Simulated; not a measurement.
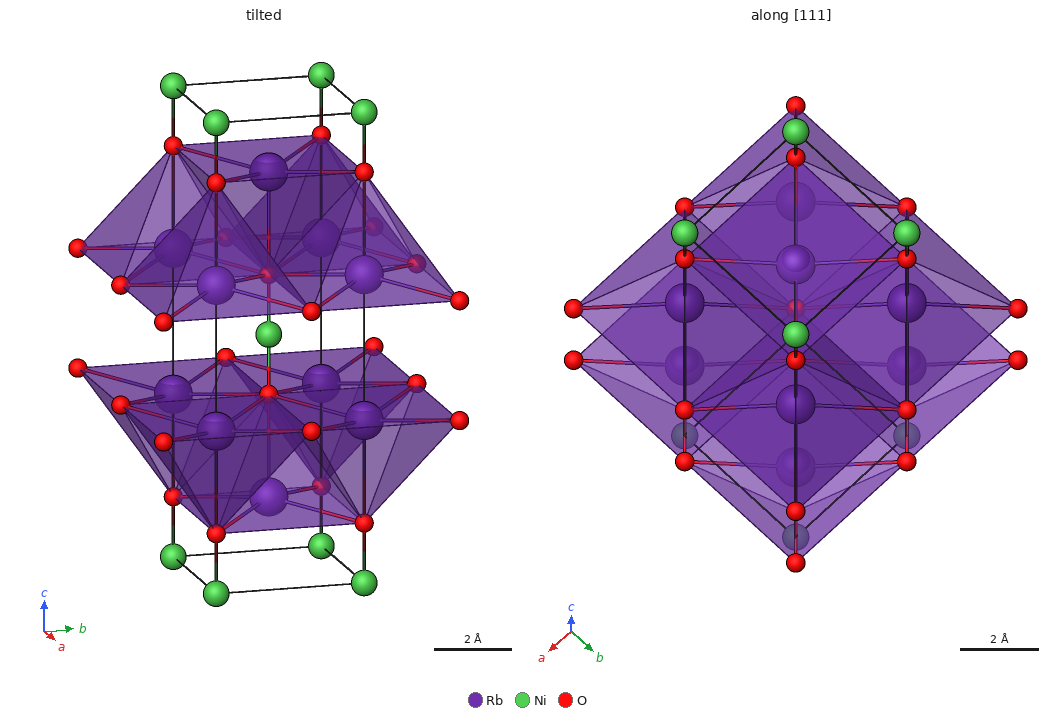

View slightly off an axis and along [111], drawn as a polyhedral model. Atoms at the boundary of the conventional unit cell (the box) are drawn once for each face, edge or corner they touch. Some neighbours outside the box are added. Cell: a = 4.052 Å, b = 4.052 Å, c = 12.786 Å, α = 90.00°, β = 90.00°, γ = 90.00°.

What does the picture show?

The solid is Rb2NiO2. Space group: I4/mmm (No. 139). Lattice: body-centred tetragonal. Content of the cell: 4 Rb, 2 Ni, 4 O (Z = 2). The polyhedra are RbO5 square pyramids; they share corners and edges. Around each Rb lie five O in a distorted square pyramidal arrangement at about 2.8 to 2.9 Å. Each Ni atom is coordinated by two O in a linear arrangement at about 1.6 Å. O is coordinated by five Rb and one Ni in a distorted octahedral arrangement (about 2.8 to 2.9 Å to Rb, 1.6 Å to Ni). With all bonds counted the structure is a three-dimensional framework. Leaving out the bonds to Rb, what remains is separate NiO2 groups.

The cell started as a structure as deposited in the Crystallography Open Database. Earlier steps of the study may have refined or changed the cell and positions. It was set up as input for a calculation with the program.

Run time: the PBE+U single point behind this (5 atoms in its input) was stopped at its time limit after 3.6 min of wall time on one thread of Arm Neoverse V2, with a peak memory of 2.1 GiB. Launch command: `dft run input.yaml --threads 1 --pin off --max-ram 2560MiB --backend cpu --events-out ev --progress --plain --runs-dir out`. The host was shared, so the time is rough. The program was a development build.
